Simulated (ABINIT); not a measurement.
# A GW chain in ABINIT: NbAgO3 (Pm-3m), part 3 of 3

How does a plane-wave GW calculation on NbAgO3 (Pm-3m) run from the first input to the gap?

ABINIT 10.8.3.22 (patched build); LDA and many-body steps on it, plane waves. Known limits of the many-body steps: not at the basis limit; d shell near the gap, gap tends to lie low; no spin-orbit coupling; coarse k mesh.

So far. Step 4 (Empty states on the mesh, 2×2×2 mesh, 142 bands): On this mesh the gap is 1.309 eV. Step 5 (Screening, 2×2×2 mesh, 130 bands, screening to 176.9 eV): Local fields lower ε∞ by 5 %. On a Γ-centred mesh this coarse the value itself is usually too large, while a short band sum pulls it down.

### 6. Self-energy, 2×2×2 mesh, 130 bands, screening to 176.9 eV

The self-energy is evaluated for the states that the input lists, and the levels follow from it, in one-shot runs by the linearised quasiparticle equation.

This step: G0W0 on LDA, plane waves, norm-conserving pseudopotentials.

run.abi

```
acell 3*1.0 Angstrom
rprim 
  4.023986000000 0.000000000000 0.000000000000
  0.000000000000 4.023986000000 0.000000000000
  0.000000000000 0.000000000000 4.023986000000
ntypat 3
znucl 41 47 8
natom 5
typat 1 2 3 3 3
xred 
  0.000000000000 0.000000000000 0.000000000000
  0.500000000000 0.500000000000 0.500000000000
  0.500000000000 0.000000000000 0.000000000000
  0.000000000000 0.500000000000 0.000000000000
  0.000000000000 0.000000000000 0.500000000000
pp_dirpath "pseudos"
pseudos "Nb.upf, Ag.upf, O.upf"
ecut 39
ngkpt 2 2 2
nshiftk 1
shiftk 0 0 0
kptopt 1
chksymbreak 0
istwfk *1
occopt 1
irdwfk 1
optdriver 4
nband 130
gwcalctyp 0
ecutsigx 39
symsigma 1
nkptgw 3
kptgw 
  0.5000000000 0.5000000000 0.0000000000
  0.5000000000 0.0000000000 0.0000000000
  0.0000000000 0.0000000000 0.0000000000
bdgw 
  23 27
  24 28
  23 28
ecuteps 6.5
irdscr 1
ppmodel 1
indata_prefix "in"
outdata_prefix "out"
tmpdata_prefix "tmp"
```

Launch:

```bash
$ abinit run.abi > log
```

Numbers of over 12 decimals in the logs are rounded to 6 here.

What it wrote:

```text
.Version 10.8.3.22 of ABINIT. v10.8.2 released Aug 2026.

 Symmetries : space group Pm -3 m (#221); Bravais cP (primitive cubic)
[... echo of the input left out ...]
== DATASET  1 ==================================================================
-   mpi_nproc: 1, omp_nthreads: -1 (-1 if OMP is not activated)

--- !DatasetInfo
iteration_state: {dtset: 1, }
dimensions: {natom: 5, nkpt: 4, mband: 130, nsppol: 1, nspinor: 1, nspden: 1, mpw: 5137, }
cutoff_energies: {ecut:  39.0, pawecutdg:  -1.0, }
electrons: {nelect:   5.00000000E+01, charge:   0.00000000E+00, occopt:   1.00000000E+00, tsmear:   1.00000000E-02, }

 SIGMA: Calculation of the GW corrections

 Based on a program developped by R.W. Godby, V. Olevano, G. Onida, and L. Reining.
 Incorporated in ABINIT by V. Olevano, G.-M. Rignanese, and M. Torrent.
.Using double precision arithmetic ; gwpc =  8

[... cell and pseudopotentials left out ...]
--------------------------------------------------------------------------------

 ==== K-mesh for the wavefunctions ====
 Number of points in the irreducible wedge :     4
[... list of points left out ...]
 Together with 48 symmetry operations and time-reversal symmetry
 yields     8 points in the full Brillouin Zone.

 ==== Q-mesh for screening function ====
 Number of points in the irreducible wedge :     4
[... list of points left out ...]
 Together with 48 symmetry operations and time-reversal symmetry
 yields     8 points in the full Brillouin Zone.

 vcoul_init : cutoff-mode = AUXILIARY_FUNCTION
 q-points for optical limit:   1
     1)      0.000010    0.000020    0.000030
 setmesh: FFT mesh size selected  =    45x   45x   45
          total number of points  =        91125

 Number of electrons calculated from density =   50.0000; Expected =   50.0000
 average of density, n =  0.113711
 r_s =    1.2805
 omega_plasma =   32.5280 [eV]

 === KS Band Gaps ===
  >>>> For spin  1
   Minimum direct gap =   1.5134 [eV], located at k-point      :   0.5000  0.0000  0.0000
   Fundamental gap    =   1.3087 [eV], Top of valence bands at :   0.5000  0.5000  0.0000
                                       Bottom of conduction at :   0.5000  0.0000  0.0000
 SIGMA fundamental parameters:
 PLASMON POLE MODEL  1
 number of plane-waves for SigmaX                 5137
 number of plane-waves for SigmaC and W            365
 number of plane-waves for wavefunctions          5137
 number of bands                                   130
 number of independent spin polarizations            1
 number of spinorial components                      1
 number of k-points in IBZ                           4
 number of q-points in IBZ                           4
 number of symmetry operations                      48
 number of k-points in BZ                            8
 number of q-points in BZ                            8
 number of frequencies for dSigma/dE                 9
 frequency step for dSigma/dE [eV]                0.25
 number of omega for Sigma on real axis              0
 max omega for Sigma on real axis  [eV]           0.00
 zcut for avoiding poles [eV]                     0.10

 EPSILON^-1 parameters (SCR file):
 dimension of the eps^-1 matrix on file            365
 dimension of the eps^-1 matrix used               365
 number of plane-waves for wavefunctions          5137
 number of bands                                   130
 number of q-points in IBZ                           4
 number of frequencies                               2
 number of real frequencies                          1
 number of imag frequencies                          1

 matrix elements of self-energy operator (all in [eV])

 Perturbative Calculation

--- !SelfEnergy_ee
iteration_state: {dtset: 1, }
kpoint     : [   0.500,    0.500,    0.000, ]
spin       : 1
KS_gap     :    3.797
QP_gap     :    4.806
Delta_QP_KS:    1.009
data: !SigmaeeData |
     Band     E0 <VxcDFT>   SigX SigC(E0)      Z dSigC/dE  Sig(E)    E-E0       E
       23   5.202 -23.628 -29.334   5.364   0.798  -0.253 -23.901  -0.273   4.930
       24   5.202 -23.628 -29.334   5.364   0.798  -0.253 -23.901  -0.273   4.930
       25   5.828 -21.234 -26.089   5.144   0.768  -0.302 -21.012   0.222   6.050
       26   9.625 -18.661 -12.514  -4.568   0.779  -0.283 -17.430   1.231  10.856
       27   9.625 -18.661 -12.514  -4.568   0.779  -0.283 -17.430   1.231  10.856

--- !SelfEnergy_ee
iteration_state: {dtset: 1, }
kpoint     : [   0.500,    0.000,    0.000, ]
spin       : 1
KS_gap     :    1.513
QP_gap     :    2.663
Delta_QP_KS:    1.150
data: !SigmaeeData |
     Band     E0 <VxcDFT>   SigX SigC(E0)      Z dSigC/dE  Sig(E)    E-E0       E
       24   5.623 -22.855 -28.360   5.426   0.784  -0.276 -22.917  -0.061   5.561
       25   5.623 -22.855 -28.360   5.426   0.784  -0.276 -22.917  -0.061   5.561
       26   7.136 -16.038  -9.802  -4.886   0.806  -0.241 -14.950   1.088   8.224
       27   9.593 -18.628 -12.538  -4.518   0.780  -0.282 -17.402   1.226  10.819
       28   9.593 -18.628 -12.538  -4.518   0.780  -0.282 -17.402   1.226  10.819

--- !SelfEnergy_ee
iteration_state: {dtset: 1, }
kpoint     : [   0.000,    0.000,    0.000, ]
spin       : 1
KS_gap     :    2.559
QP_gap     :    3.435
Delta_QP_KS:    0.876
data: !SigmaeeData |
     Band     E0 <VxcDFT>   SigX SigC(E0)      Z dSigC/dE  Sig(E)    E-E0       E
       23   4.728 -20.178 -25.329   5.368   0.767  -0.304 -20.012   0.166   4.894
       24   4.728 -20.178 -25.329   5.368   0.767  -0.304 -20.012   0.166   4.894
       25   4.728 -20.178 -25.329   5.368   0.767  -0.304 -20.012   0.166   4.894
       26   7.287 -16.852 -10.956  -4.601   0.805  -0.243 -15.810   1.042   8.329
       27   7.287 -16.852 -10.956  -4.601   0.805  -0.243 -15.810   1.042   8.329
       28   7.287 -16.852 -10.956  -4.601   0.805  -0.243 -15.810   1.042   8.329

== END DATASET(S) ==============================================================
================================================================================

 -outvars: echo values of variables after computation  --------
           etotal      0.0000000000E+00
            nband         130
             nkpt           4
          spgroup         221
 [... the other variables as echoed above ...]

 Calculation completed.
```

Wall time 75 s (1 MPI rank of Arm Neoverse V1, shared host); peak memory 0.42 GiB.

Numbers from this step:

```yaml
g0w0_gap_on_the_points_computed: 2.174 eV
starting_gap_on_the_mesh: 1.309 eV
k_of_the_valence_top: 0.5, 0.5, 0
k_of_the_conduction_bottom: 0.5, 0, 0
z_at_the_valence_top: 0.768
z_at_the_conduction_bottom: 0.806
least_direct_g0w0_gap_on_the_computed_points: 2.663 eV
```

The gap on the mesh goes from 1.31 eV to 2.17 eV, a correction of +0.87 eV.

Limits: finite bands, cutoff and mesh; d shell near the gap, gap tends to lie low; no spin-orbit coupling; coarse k mesh. v1 is the top filled band, c1 the lowest empty one. Levels before and after the correction, in eV, zero at the valence-band top of each column:

```csv
,conduction bottom,valence top
Kohn-Sham,1.31,0.00
G0W0,2.17,0.00
```

```csv
,level,energy (eV)
Kohn-Sham,(0.5 0.5 0) v3-v2,-0.625
Kohn-Sham,(0.5 0.5 0) v1,0.000
Kohn-Sham,(0.5 0.5 0) c1-c2,3.797
Kohn-Sham,(0.5 0 0) v2-v1,-0.205
Kohn-Sham,(0.5 0 0) c1,1.309
Kohn-Sham,(0.5 0 0) c2-c3,3.766
G0W0,(0.5 0.5 0) v3-v2,-1.120
G0W0,(0.5 0.5 0) v1,0.000
G0W0,(0.5 0.5 0) c1-c2,4.806
G0W0,(0.5 0 0) v2-v1,-0.489
G0W0,(0.5 0 0) c1,2.174
G0W0,(0.5 0 0) c2-c3,4.769
```

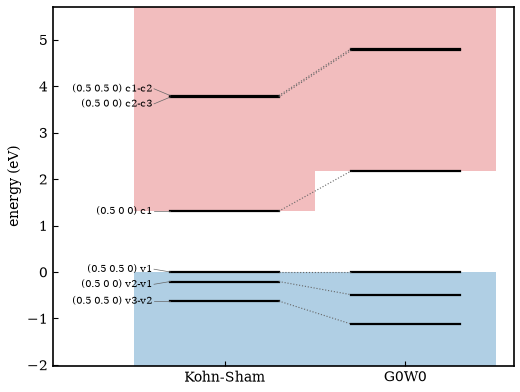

Levels before and after the correction. Shaded: valence and conduction bands.

### 7. Where the time went

Times are wall times on 1 MPI rank of Arm Neoverse V1, shared host, good to a factor of about two.

```csv
step,time,share,memory (GiB)
ground state,2.6 min,28 %,0.11
bands along the symmetry lines,2.8 min,30 %,0.18
empty states on the mesh,97 s,17 %,0.11
screening,70 s,12 %,0.39
self-energy,75 s,13 %,0.42
```

### 8. Summary of results

```
LDA gap              : 1.31 eV, indirect
G0W0 gap on the mesh : 2.17 eV
GW settings          : 2×2×2 mesh, 130 bands, screening to 176.9 eV, Godby-Needs plasmon pole
known limits         : not at the basis limit; d shell near the gap, gap tends to lie low; no spin-orbit coupling; coarse k mesh
```

What this shows: G0W0 moves the gap on the mesh from 1.31 eV to 2.17 eV (+0.87 eV), with Z of 0.77 and 0.81 at the edges. Local fields lower the RPA ε∞ on this mesh from 19.31 to 18.30; a Γ-centred mesh this coarse tends to raise both, most where the direct gap is narrow, while a short band sum lowers them. Only 3 of the mesh's irreducible points were corrected, so a valley elsewhere could overtake. Bands and cutoff are finite, so the gap is not at the basis limit. The miss can reach some tenths of an eV and take either sign; the mesh is an error of its own. In the G0W0 run levels were corrected at 3 k points alone, so a gap called «on the mesh» is the least over those, and an edge elsewhere would be missed. The 2×2×2 mesh is coarse for this cell, which bears on the long-range parts of exchange and screening. This is the ideal cubic cell; many perovskites, halides above all, are cubic only on average, and local tilts or off-centring can widen the gap. A d shell, filled or nearly so, lies near the gap. One-shot GW converges very slowly in bands there, not always from below, and on a semilocal start the gap tends to come out low; starts rich in exact exchange can overshoot instead. The many-body steps are scalar-relativistic: spin-orbit coupling is not in them.

[Paths, hosts, dates, memory and timing lines, banners, echoed tables and standing remarks are left out of the program output.]

[Logs are printed without paths, hosts, clocks, repeated set-up lines and the standing remarks that a program may print on its own settings, such as how far it seeks lower states.]

[Runs of the session that timed out or met a known fault of the program may be left out.]

[Hosts, paths, dates, database ids (printed as entryN), source tags and the programs' standing remarks are cut or masked in the printed files.]

[G0W0 gaps are taken among the corrected bands and points alone; a level outside them can change the order at an edge.]

[Where the unnamed code stands beside ABINIT at settings called matched, ABINIT's density can come from a denser mesh and the files from another edition; pairs whose starting gaps differed by over 0.03 eV were left out, so agreement reads better than it is.]
